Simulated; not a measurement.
## Run report: LaNi2As2, geometry relaxation (part 1 of 2)

System: LaNi2As2 (P4/nmm, 10 atoms in the cell).
Method: DFT PBE, scalar-relativistic, plane waves, PAW, no spin polarisation.

The structure derives from a Materials Project entry. Figures and captions count atoms from 1; the log counts them from 0 in places.

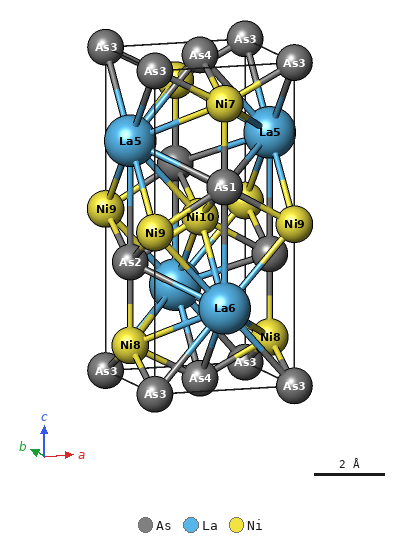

**Figure 1.** The structure as given in the input (ball-and-stick view of the cell of the calculation, seen slightly off an axis; atoms are numbered from 1 in the order of the input). An atom can appear more than once, as a periodic image.

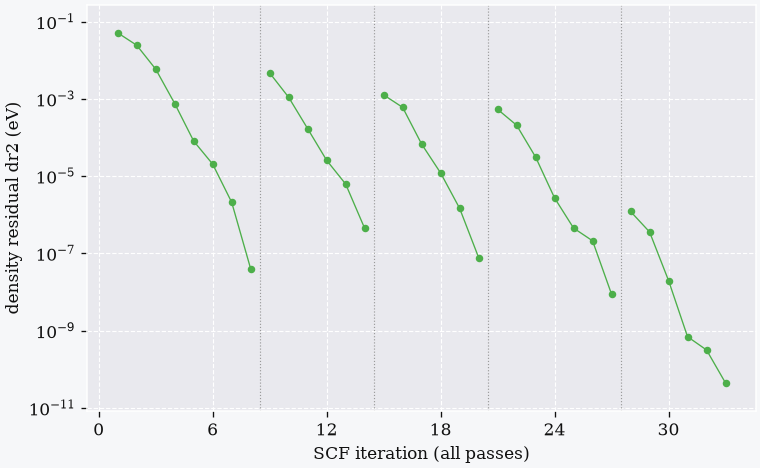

**Figure 2.** Convergence of the self-consistent field: density residual dr2 against the SCF iteration. The dotted lines part the SCF passes of the relaxation: geometry steps, rejected trials and re-solves on a re-selected basis. The 5 passes take 6 to 8 iterations each, 33 in all.

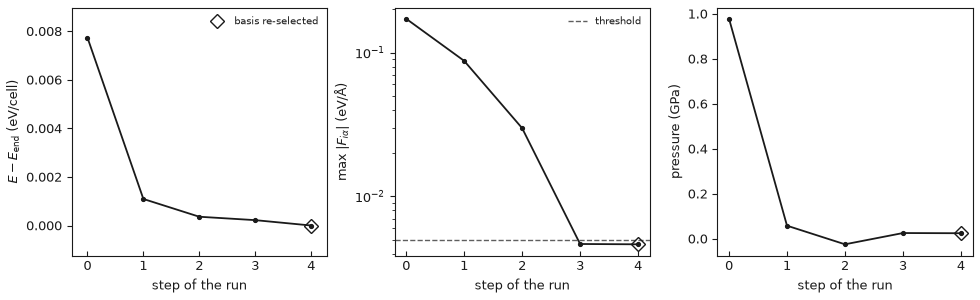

**Figure 3.** Progress of the relaxation, step by step (the first geometry is step 0 here and step 1 in the log).

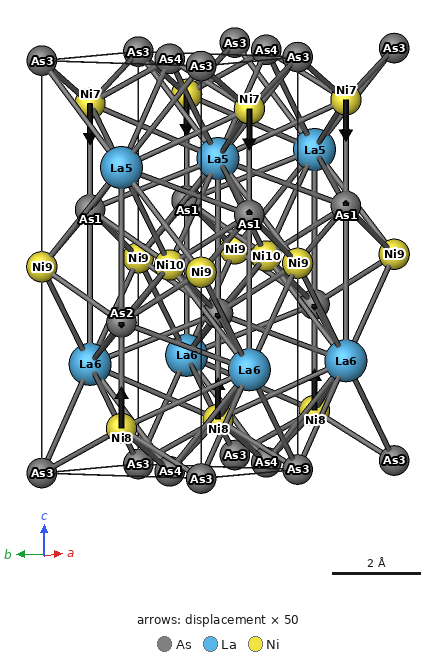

**Figure 4.** The starting structure with the displacements (without the part carried along by the change of the cell) as black arrows, magnified 50 times (ball-and-stick view of the cell of the calculation, repeated 2 × 1 × 1, seen at an oblique angle). After 3 geometry steps the energy has fallen by 7.5 meV per cell of the calculation. Largest force component: 0.17 eV/Å at the start, 0.0046 eV/Å at the end. Pressure: 0.98 GPa at the start and 0.02 GPa at the end. The largest moves relative to the cell, 0.019 Å, are those of Ni7 and Ni8. Largest moves by element: Ni 0.019 Å, As 0.003 Å, La 0.001 Å. The volume changes by +0.7 %, with a = b 4.263 → 4.266 Å (+0.1 %), c 9.454 → 9.508 Å (+0.6 %). Among the contacts that change: La5–Ni8 3.472 → 3.512 Å, As1–La6 3.548 → 3.570 Å, As3–Ni7 2.391 → 2.404 Å, As3–La5 3.201 → 3.213 Å. The space group stays P4/nmm (No. 129). A last SCF at the same geometry on a re-selected plane-wave basis shifts the energy by −0.2 meV per cell of the calculation. (Atoms are counted from 1 in the order of the input.)

The input that produced these results follows, with the program's output.

## Input
```yaml
crystal:
  lattice:
    - [4.26264604, 0.0, 0.0]
    - [0.0, 4.26264604, 0.0]
    - [0.0, 0.0, 9.45377701]
  atoms:
    - { symbol: As, position: [0.5, 0.0, 0.62793158] }
    - { symbol: As, position: [0.0, 0.5, 0.37206842] }
    - { symbol: As, position: [0.0, 0.0, 0.0] }
    - { symbol: As, position: [0.5, 0.5, 0.0] }
    - { symbol: La, position: [0.0, 0.5, 0.74734212] }
    - { symbol: La, position: [0.5, 0.0, 0.25265788] }
    - { symbol: Ni, position: [0.5, 0.0, 0.88544158] }
    - { symbol: Ni, position: [0.0, 0.5, 0.11455842] }
    - { symbol: Ni, position: [0.0, 0.0, 0.5] }
    - { symbol: Ni, position: [0.5, 0.5, 0.5] }
basis:
  ecutwfc: 420
kpoints:
  mp_grid: { grid: [8, 8, 4] }
hamiltonian:
  xc: pbe
scf:
  occupations: { method: gaussian, width: 0.05 }
output:
  forces: true
  stress: true
  eigenvalues: true
relax:
  adjacent_minimum: "off"
  f_tol: 0.005
  max_steps: 80
  cell: { stress_tol: 0.05 }
```

Run as:
```bash
dft run input.yaml --threads 8 --pin off --max-ram 14336MiB --backend cpu --events-out ev --progress --plain --runs-dir out
```

## The program's output
```
Engine: dft, x86_64-unknown-linux-gnu
Pseudopotentials: kind: paw
Pseudopotential: As, paw, valence charge 15, recommended cutoff 420 eV (normal), As.paw
Pseudopotential: La, paw, valence charge 11, recommended cutoff 420 eV (normal), La.paw
Pseudopotential: Ni, paw, valence charge 18, recommended cutoff 420 eV (normal), Ni.paw
Functional definition: PBE
  parameter kappa = 0.804
  parameter beta = 0.06672455060314922
  exchange = pbe_x(kappa = kappa, mu = beta*pi^2/3)
  correlation = pbe_c(beta = beta)
Crystal: 10 atoms, lattice volume = 171.777 Å³
Basis set: ecut = 420 eV, 3351 PW (Γ), exchange–correlation on 60×60×128 points (8 copies of the dense FFT grid, shifted against one another)
Bands: 93, of which v1, the nominal top of the filled ones, is band 77 counted from 1 (76 counted from 0)
Symmetry: 16 space group operations
Space group: P4/nmm (ITA 129), of the structure as read, at distance tolerance 5.6e-5 Å
k-points: 45 of 256
Non-local potential: As, projectors of the file, l = 0: 2, l = 1: 2, l = 2: 3, l = 3: 1
Non-local potential: La, projectors of the file, l = 0: 3, l = 1: 2, l = 2: 2, l = 3: 3
Non-local potential: Ni, projectors of the file, l = 0: 3, l = 1: 2, l = 2: 3, l = 3: 1
PAW form: soft (Blöchl's): semilocal exchange-correlation on the pseudo side does not see the compensation charge
PAW one-centre angular grid: As, 590 points (default); XC on 64 Gauss nodes
PAW one-centre angular grid: La, 590 points (default); XC on 64 Gauss nodes
PAW one-centre angular grid: Ni, 590 points (default); XC on 64 Gauss nodes
Initial density: superposition of atomic densities (neutral atoms: chi_scale 0, normalization atom), corrected by the library's trained network
Initial wavefunctions: pseudopotential atomic-orbital guess
Functional: x = pbe(κ = 0.804, μ = 0.2195149727645171), c = pbe(β = 0.06672455060314922)
SCF iter   1: F=—  HF=-55292.318612 eV  |F-HF|=—  |Δ(HF+E_count)|=         —  Δρ=4.10e-3  dr2=5.09e-2  ethr=1.77e-3  ⟨swp⟩=5.9  Hψ=14308  notcnv=0  defer=23
preconditioner: auto → Kerker (q_TF=auto, 2.679 Å⁻¹)  [metal: Δε(μ)=0.008 eV  Ē_g=7.548 eV  σ=0.050 eV  W_gap=0.09  n_scr=56 (ndim 8)  ℏωp=25.0 eV  f_vac=0.000  D(μ)=3.05/eV (n_scr^D=16)]
SCF iter   2: F=—  HF=-55292.315685 eV  |F-HF|=—  |Δ(HF+E_count)|=   2.93e-3  Δρ=2.21e-3  dr2=2.43e-2  ethr=3.31e-5  ⟨swp⟩=2.5  Hψ=6339  notcnv=0  defer=100
SCF iter   3: F=—  HF=-55292.314662 eV  |F-HF|=—  |Δ(HF+E_count)|=   1.02e-3  Δρ=1.46e-3  dr2=5.84e-3  ethr=1.58e-5  ⟨swp⟩=2.1  Hψ=4903  notcnv=0  defer=100
SCF iter   4: F=—  HF=-55292.314220 eV  |F-HF|=—  |Δ(HF+E_count)|=   4.43e-4  Δρ=3.11e-4  dr2=7.53e-4  ethr=3.79e-6  ⟨swp⟩=2.0  Hψ=5282  notcnv=0  defer=100
SCF iter   5: F=—  HF=-55292.314167 eV  |F-HF|=—  |Δ(HF+E_count)|=   5.28e-5  Δρ=1.17e-4  dr2=8.02e-5  ethr=4.89e-7  ⟨swp⟩=1.8  Hψ=5496  notcnv=0  defer=100
SCF iter   6: F=—  HF=-55292.314271 eV  |F-HF|=—  |Δ(HF+E_count)|=   1.05e-4  Δρ=8.52e-5  dr2=2.03e-5  ethr=5.21e-8  ⟨swp⟩=2.0  Hψ=5768  notcnv=0  defer=107
SCF iter   7: F=—  HF=-55292.314270 eV  |F-HF|=—  |Δ(HF+E_count)|=   9.53e-7  Δρ=3.99e-5  dr2=2.09e-6  ethr=1.32e-8  ⟨swp⟩=2.0  Hψ=4944  notcnv=0  defer=107
SCF iter   8: F=-55292.314270 eV  HF=-55292.314270 eV  |F-HF|=6.83e-9  |Δ(HF+E_count)|=   2.34e-7  Δρ=4.94e-6  dr2=3.95e-8  ethr=6.49e-11  ⟨swp⟩=9.6  Hψ=21865  notcnv=0
SCF 1 converged in 8 iterations: F = -55292.314270 eV  dr2 = 3.95e-8
  greatest PAW one-centre occupation: 1.001 electrons in one spin orbital (limit 2), on the Ni atom at site 9 (counted from 0), in its partial waves of l = 1
relax step   1: F+E_penalty+E_count = -55292.31427012 eV  Δ(F+E_penalty+E_count) = +0.000e0 eV  max|allowed force component| = 1.719e-1 eV/Å  Δτ_max = 0.0000 Å  P = +0.978 GPa  Ω = 171.777 Å³  (8 SCF iters, dr2 threshold 1.00e-7 eV, accepted)
Crystal: 10 atoms, lattice volume = 173.031 Å³
Basis set: ecut = 420 eV, 3367 PW (Γ), exchange–correlation on 60×60×128 points (8 copies of the dense FFT grid, shifted against one another)
Initial density: handed on by an earlier stage of this run
Initial wavefunctions: those handed on with the density
iter 1 solved again at ethr=3.11e-6 eV; its pass at ethr=3.10e-3 eV (dr2=4.80e-3 eV) is discarded
SCF iter   1: F=—  HF=-55292.321533 eV  |F-HF|=—  |Δ(HF+E_count)|=         —  Δρ=1.58e-3  dr2=4.66e-3  ethr=3.11e-6  ⟨swp⟩=2.2  Hψ=17454  notcnv=0
preconditioner: auto → Kerker (q_TF=auto, 2.676 Å⁻¹)  [metal: Δε(μ)=0.000 eV  Ē_g=7.515 eV  σ=0.050 eV  W_gap=0.00  n_scr=56 (ndim 8)  ℏωp=24.9 eV  f_vac=0.000  D(μ)=3.10/eV (n_scr^D=16)]
SCF iter   2: F=—  HF=-55292.321052 eV  |F-HF|=—  |Δ(HF+E_count)|=   4.80e-4  Δρ=5.86e-4  dr2=1.09e-3  ethr=3.02e-6  ⟨swp⟩=1.5  Hψ=4234  notcnv=0
SCF iter   3: F=—  HF=-55292.320824 eV  |F-HF|=—  |Δ(HF+E_count)|=   2.29e-4  Δρ=2.28e-4  dr2=1.68e-4  ethr=7.10e-7  ⟨swp⟩=2.0  Hψ=6570  notcnv=0
SCF iter   4: F=—  HF=-55292.320920 eV  |F-HF|=—  |Δ(HF+E_count)|=   9.68e-5  Δρ=1.20e-4  dr2=2.55e-5  ethr=1.09e-7  ⟨swp⟩=2.0  Hψ=6784  notcnv=0
SCF iter   5: F=—  HF=-55292.320917 eV  |F-HF|=—  |Δ(HF+E_count)|=   3.44e-6  Δρ=6.46e-5  dr2=6.20e-6  ethr=1.65e-8  ⟨swp⟩=2.0  Hψ=5779  notcnv=0
SCF iter   6: F=-55292.320916 eV  HF=-55292.320916 eV  |F-HF|=1.76e-7  |Δ(HF+E_count)|=   5.31e-7  Δρ=1.59e-5  dr2=4.44e-7  ethr=6.49e-10  ⟨swp⟩=6.9  Hψ=19654  notcnv=0
SCF 2 converged in 6 iterations: F = -55292.320916 eV  dr2 = 4.44e-7
relax step   2: F+E_penalty+E_count = -55292.32091618 eV  Δ(F+E_penalty+E_count) = -6.646e-3 eV  max|allowed force component| = 8.760e-2 eV/Å  Δτ_max = 0.0095 Å  P = +0.058 GPa  Ω = 173.031 Å³  energy of the carried Pulay correction = -2.281e-4 eV  (6 SCF iters, dr2 threshold 1.00e-6 eV, accepted)
Crystal: 10 atoms, lattice volume = 173.105 Å³
Basis set: ecut = 420 eV, 3391 PW (Γ), exchange–correlation on 60×60×128 points (8 copies of the dense FFT grid, shifted against one another)
iter 1 solved again at ethr=8.37e-7 eV; its pass at ethr=3.10e-3 eV (dr2=1.29e-3 eV) is discarded
SCF iter   1: F=—  HF=-55292.321756 eV  |F-HF|=—  |Δ(HF+E_count)|=         —  Δρ=5.51e-4  dr2=1.26e-3  ethr=8.37e-7  ⟨swp⟩=2.0  Hψ=13330  notcnv=0
preconditioner: auto → Kerker (q_TF=auto, 2.676 Å⁻¹)  [metal: Δε(μ)=0.004 eV  Ē_g=7.508 eV  σ=0.050 eV  W_gap=0.04  n_scr=56 (ndim 8)  ℏωp=24.9 eV  f_vac=0.000  D(μ)=3.22/eV (n_scr^D=16)]
SCF iter   2: F=—  HF=-55292.321625 eV  |F-HF|=—  |Δ(HF+E_count)|=   1.31e-4  Δρ=2.82e-4  dr2=5.99e-4  ethr=8.17e-7  ⟨swp⟩=1.0  Hψ=4188  notcnv=0
SCF iter   3: F=—  HF=-55292.321530 eV  |F-HF|=—  |Δ(HF+E_count)|=   9.51e-5  Δρ=1.22e-4  dr2=6.71e-5  ethr=3.89e-7  ⟨swp⟩=2.0  Hψ=5382  notcnv=0
SCF iter   4: F=—  HF=-55292.321650 eV  |F-HF|=—  |Δ(HF+E_count)|=   1.20e-4  Δρ=5.92e-5  dr2=1.20e-5  ethr=4.36e-8  ⟨swp⟩=2.0  Hψ=7193  notcnv=0
SCF iter   5: F=—  HF=-55292.321648 eV  |F-HF|=—  |Δ(HF+E_count)|=   1.45e-6  Δρ=1.36e-5  dr2=1.46e-6  ethr=7.82e-9  ⟨swp⟩=2.6  Hψ=7399  notcnv=0
SCF iter   6: F=-55292.321648 eV  HF=-55292.321648 eV  |F-HF|=6.64e-8  |Δ(HF+E_count)|=   7.78e-8  Δρ=7.49e-6  dr2=7.78e-8  ethr=3.11e-10  ⟨swp⟩=8.0  Hψ=19524  notcnv=0
SCF 3 converged in 6 iterations: F = -55292.321648 eV  dr2 = 7.78e-8
relax step   3: F+E_penalty+E_count = -55292.32164826 eV  Δ(F+E_penalty+E_count) = -7.321e-4 eV  max|allowed force component| = 2.981e-2 eV/Å  Δτ_max = 0.0066 Å  P = -0.025 GPa  Ω = 173.105 Å³  energy of the carried Pulay correction = -2.413e-4 eV  (6 SCF iters, dr2 threshold 4.80e-7 eV, accepted)
Crystal: 10 atoms, lattice volume = 173.001 Å³
iter 1 solved again at ethr=3.46e-7 eV; its pass at ethr=3.10e-3 eV (dr2=5.32e-4 eV) is discarded
SCF iter   1: F=—  HF=-55292.321727 eV  |F-HF|=—  |Δ(HF+E_count)|=         —  Δρ=3.43e-4  dr2=5.33e-4  ethr=3.46e-7  ⟨swp⟩=2.0  Hψ=16229  notcnv=0
preconditioner: auto → Kerker (q_TF=auto, 2.676 Å⁻¹)  [metal: Δε(μ)=0.005 eV  Ē_g=7.510 eV  σ=0.050 eV  W_gap=0.05  n_scr=56 (ndim 8)  ℏωp=24.9 eV  f_vac=0.000  D(μ)=3.23/eV (n_scr^D=16)]
SCF iter   2: F=—  HF=-55292.321689 eV  |F-HF|=—  |Δ(HF+E_count)|=   3.81e-5  Δρ=1.62e-4  dr2=2.07e-4  ethr=3.46e-7  ⟨swp⟩=1.0  Hψ=4185  notcnv=0
SCF iter   3: F=—  HF=-55292.321665 eV  |F-HF|=—  |Δ(HF+E_count)|=   2.39e-5  Δρ=7.05e-5  dr2=3.10e-5  ethr=1.34e-7  ⟨swp⟩=2.0  Hψ=5222  notcnv=0
SCF iter   4: F=—  HF=-55292.321788 eV  |F-HF|=—  |Δ(HF+E_count)|=   1.23e-4  Δρ=2.35e-5  dr2=2.70e-6  ethr=2.01e-8  ⟨swp⟩=2.0  Hψ=5963  notcnv=0
SCF iter   5: F=—  HF=-55292.321788 eV  |F-HF|=—  |Δ(HF+E_count)|=   3.33e-7  Δρ=1.05e-5  dr2=4.49e-7  ethr=1.75e-9  ⟨swp⟩=2.0  Hψ=6846  notcnv=0
SCF iter   6: F=—  HF=-55292.321788 eV  |F-HF|=—  |Δ(HF+E_count)|=   7.42e-8  Δρ=7.89e-6  dr2=2.10e-7  ethr=2.91e-10  ⟨swp⟩=2.0  Hψ=6946  notcnv=0
SCF iter   7: F=-55292.321788 eV  HF=-55292.321788 eV  |F-HF|=7.54e-9  |Δ(HF+E_count)|=   1.19e-8  Δρ=1.26e-6  dr2=8.71e-9  ethr=3.61e-11  ⟨swp⟩=5.4  Hψ=17900  notcnv=0
SCF 4 converged in 7 iterations: F = -55292.321788 eV  dr2 = 8.71e-9
relax step   4: F+E_penalty+E_count = -55292.32178781 eV  Δ(F+E_penalty+E_count) = -1.396e-4 eV  max|allowed force component| = 4.661e-3 eV/Å  Δτ_max = 0.0032 Å  P = +0.025 GPa  Ω = 173.001 Å³  energy of the carried Pulay correction = -2.225e-4 eV  (7 SCF iters, dr2 threshold 5.55e-8 eV, accepted)
Initial wavefunctions: pseudopotential atomic-orbital guess (no wavefunctions were taken with the density)
iter 1 solved again at ethr=4.87e-7 eV; its pass at ethr=3.10e-3 eV (dr2=7.50e-4 eV) is discarded
SCF iter   1: F=—  HF=-55292.321603 eV  |F-HF|=—  |Δ(HF+E_count)|=         —  Δρ=1.82e-4  dr2=1.21e-6  ethr=4.87e-7  ⟨swp⟩=3.8  Hψ=26070  notcnv=0
eigensolver tolerance schedule: the retry pair's looser diagonalisation over-reported the residual by 617.63 of it (diagonalisation noise at 0.11 of the residual, at the tolerance the schedule requests for it); recorded, not acted on — ethr = c·dr2/N_el stays at c = 1.0e-1
preconditioner: auto → Kerker (q_TF=auto, 2.676 Å⁻¹)  [metal: Δε(μ)=0.004 eV  Ē_g=7.511 eV  σ=0.050 eV  W_gap=0.04  n_scr=56 (ndim 8)  ℏωp=24.9 eV  f_vac=0.000  D(μ)=3.20/eV (n_scr^D=16)]
SCF iter   2: F=—  HF=-55292.321939 eV  |F-HF|=—  |Δ(HF+E_count)|=   3.35e-4  Δρ=9.26e-5  dr2=3.57e-7  ethr=7.88e-10  ⟨swp⟩=2.6  Hψ=7399  notcnv=0
SCF iter   3: F=—  HF=-55292.322009 eV  |F-HF|=—  |Δ(HF+E_count)|=   7.07e-5  Δρ=5.65e-6  dr2=1.97e-8  ethr=2.32e-10  ⟨swp⟩=1.7  Hψ=5342  notcnv=0
SCF iter   4: F=—  HF=-55292.322009 eV  |F-HF|=—  |Δ(HF+E_count)|=   1.03e-7  Δρ=7.14e-7  dr2=6.93e-10  ethr=1.28e-11  ⟨swp⟩=2.0  Hψ=7409  notcnv=0
SCF iter   5: F=—  HF=-55292.322009 eV  |F-HF|=—  |Δ(HF+E_count)|=  3.64e-11  Δρ=4.54e-7  dr2=3.14e-10  ethr=1.00e-12  ⟨swp⟩=2.7  Hψ=7513  notcnv=0
SCF iter   6: F=-55292.322009 eV  HF=-55292.322009 eV  |F-HF|=2.18e-11  |Δ(HF+E_count)|=  4.07e-10  Δρ=1.15e-7  dr2=4.39e-11  ethr=1.00e-12  ⟨swp⟩=3.7  Hψ=15721  notcnv=0
SCF 5 converged in 6 iterations: F = -55292.322009 eV  dr2 = 4.39e-11
```

Timing: the PBE cell relaxation behind this (10 atoms in its input) took 13 s on 8 threads of AMD EPYC 9R45 (Zen 5), with a peak memory of 1.4 GiB. The host was shared, so the time is rough. The program was a development build.
